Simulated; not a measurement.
# How the atoms of CdS vibrate

CdS in the hexagonal space group P6₃mc, a = 4.196 Å and c = 6.828 Å. The arrows show how the atoms move in three of the vibrations at the zone centre; half a period later all arrows turn round. Modes computed with PBE in Quantum ESPRESSO and phonopy by finite displacements in a 2 × 2 × 1 supercell (a plane-wave cutoff of 544 eV and 6 × 6 × 3 k-points for the unit cell), at the computed lattice constants.

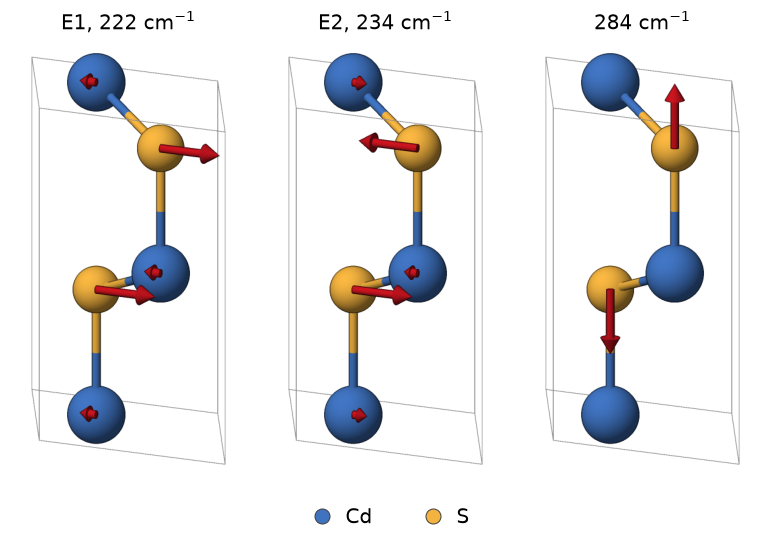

The E1 mode at 222 cm⁻¹ is twofold, so the motion can also point elsewhere; in it S has 78 % of the kinetic energy. The E2 mode at 234 cm⁻¹ is twofold, so the motion can also point elsewhere; in it S has 84 % of the kinetic energy. The mode at 284 cm⁻¹: S has 98 % of the kinetic energy.

Wall times in the study that this comes from, which may hold more runs than are used here (PBE, CdS, cutoff 40 Ry), on shared hosts:

| program | run | atoms | k-mesh | supercell | hardware | runs | wall time |
| --- | --- | --- | --- | --- | --- | --- | --- |
| Quantum ESPRESSO's pw.x | SCF | 4 | 6×6×4 | – | 8 MPI ranks of Arm Neoverse V2 | 1 | 5 s |
| Quantum ESPRESSO's pw.x | cell relaxation | 4 | 9×9×4 | – | 8 MPI ranks of Arm Neoverse V2 | 1 | 69 s |
| Quantum ESPRESSO's pw.x | SCF | 4 | 10×10×4 | – | 8 MPI ranks of Arm Neoverse V2 | 1 | 12 s |
| Quantum ESPRESSO's ph.x | phonons by linear response | 4 | 10×10×4 | – | 8 MPI ranks of Arm Neoverse V2 | 1 | 6.9 min |
| Quantum ESPRESSO's pw.x | SCF | 16 in the unit cell | 3×3×3 | 2×2×1 | 2 MPI ranks of Arm Neoverse V2 | 2 | 5.6 to 5.9 min each |

Each time is that of one step. Some steps read the files of earlier runs, which need not all be listed here.

[This study's Quantum ESPRESSO runs used version 7.5.]
